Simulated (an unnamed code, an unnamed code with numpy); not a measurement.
# TiO2: Seebeck coefficient, 900 K against p-type doping, fitted and tested on a withheld row

System: TiO2, 1 Ti and 2 O in the cell, space group R-3m. Cell as run: a = 6.129, b = 6.129, c = 6.129 Å, angles 27.9, 27.9, 27.9°, 3 atoms. From the study “Carriers in TiO2”.

Method: DFT PBEsol, scalar-relativistic, plane waves, PAW; PAW set soft_1 (unnamed code). Settings shared by all rows: cutoff 600 eV. Semilocal functionals usually give gaps that are too small, and light masses that are too light along with them.

Boltzmann transport in rigid bands with a constant relaxation time, without phonon drag. Mean of the diagonal.

The table, with one value held back:

| p-type doping (cm⁻³) | Seebeck coefficient, 900 K (μV/K) |
| --- | --- |
| 1.000e17 | 1066.9 |
| 1.000e18 | 868.5 |
| 3.000e18 | 773.8 |
| 1.000e19 | 670.0 |
| 3.000e19 | 575.3 |
| 1.000e20 | 471.5 |
| 3.000e20 | ? |
| 1.000e21 | 272.0 |

Fit the rows given and predict the Seebeck coefficient, 900 K at p-type doping = 3.000e20 cm⁻³.

**Law.** For a non-degenerate semiconductor the Seebeck coefficient moves by (k/e) ln 10 = 198 μV/K for each decade of carriers, a straight line in log10 n. Only rows with |S| over 200 μV/K (a picked bound, near the onset of degeneracy) and past any maximum of |S| are used. In symbols, S = c0 + c1 log10 n, with Seebeck coefficient, 900 K in μV/K.

**Fit.** Least squares on 7 rows: the means are 18.9934 for log10 n and 671.143 for the value; the sums about the means are Sxx = 10.5008 and Sxy = -2086.21. So c1 = Sxy/Sxx = -198.672 and c0 = 671.143 − c1 × 18.9934 = 4444.61.

| p-type doping (cm⁻³) | log10 n | computed | fit | computed − fit |
| --- | --- | --- | --- | --- |
| 1.000e17 | 17 | 1066.9 | 1067.19 | -0.29 |
| 1.000e18 | 18 | 868.5 | 868.51 | -0.01 |
| 3.000e18 | 18.477 | 773.8 | 773.75 | 0.05 |
| 1.000e19 | 19 | 670.0 | 669.84 | 0.16 |
| 3.000e19 | 19.477 | 575.3 | 575.08 | 0.22 |
| 1.000e20 | 20 | 471.5 | 471.17 | 0.33 |
| 1.000e21 | 21 | 272.0 | 272.50 | -0.50 |

The slope is -199 μV/K a decade, 100 % of the non-degenerate 198.

**Prediction.** At p-type doping = 3.000e20 cm⁻³, log10 n = 20.477, so the law predicts 376.40 μV/K. The computed value is 376.6 μV/K, 0.20 above the prediction (0.1 % of it). The row lies between fitted rows, so this is an interpolation. The miss is smaller than the rms residual of the fit, 0.27.

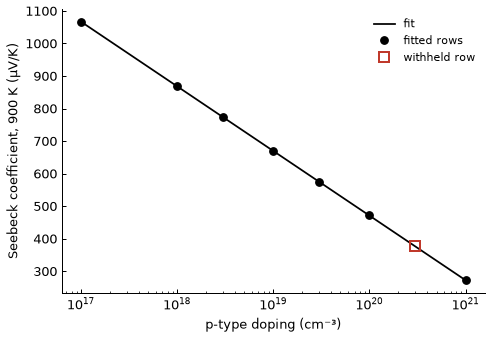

The rows, the fitted law and the withheld row.

Measured cost of this study's runs, whether or not they are used above (unnamed code, PBEsol, TiO2, 3 atoms, k-mesh 9×9×9, cutoff 600 eV), all on 4 threads of Arm Neoverse V2, shared host:

| run | dense mesh | runs | wall time |
| --- | --- | --- | --- |
| SCF | – | 1 | 1.9 s |
| cell relaxation | – | 3 | 3.3 to 29 s each |
| SCF, dense-mesh levels and bands, from a saved state | 12×12×12 | 1 | 3.6 s |
| SCF and states at listed k-points, from a saved state | – | 3 | 1.5 to 4.1 s each |

Each time is that of one step. Some steps read the files of earlier runs, which need not all be listed here.

[Hosts, paths, dates, database ids (printed as entryN), source tags and the programs' standing remarks are cut or masked in the printed files.]
